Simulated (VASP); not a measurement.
# Band structure of CdF₂, by element

CdF₂ in the cubic space group Fm3̄m, a = 5.388 Å. Computed with PBE in VASP (a plane-wave cutoff of 460 eV and 8 × 8 × 8 k-points). The size of the dots shows how much of each state lies on each element, as shares of the weight projected on atoms.

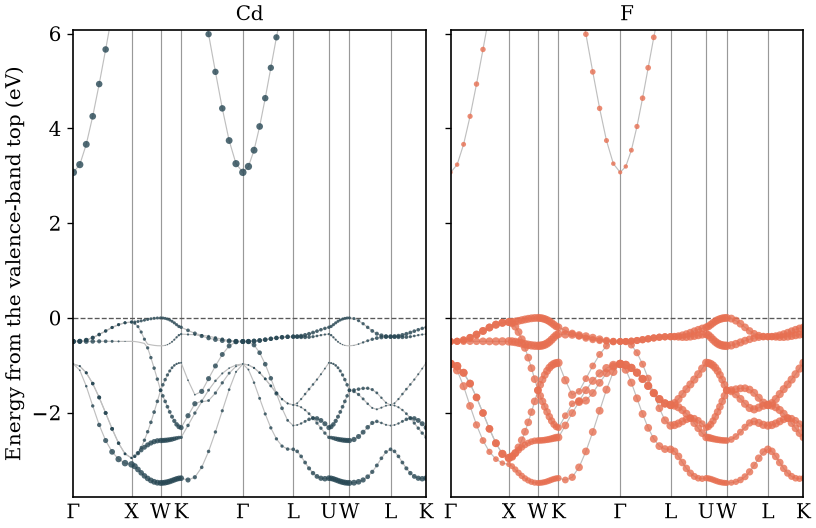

At the valence-band top, at W, 87 % of the weight lies on F and 13 % on Cd. At the conduction-band bottom, at Γ, 76 % of the weight lies on Cd and 24 % on F. On the lines shown, the highest filled state is at W, the lowest empty one at Γ. The gap between them is 3.07 eV and indirect; the smallest vertical gap is 3.57 eV, at Γ. Gaps from PBE tend to fall short of measured ones, often by a third or more. Spin–orbit coupling isn't included.

Measured cost: 9.2 s on 4 MPI ranks of Intel Xeon 6975P-C (Granite Rapids), shared host (VASP, SCF and bands, PBE, CdF2, 3 atoms, k-mesh 8×8×8, cutoff 460 eV).
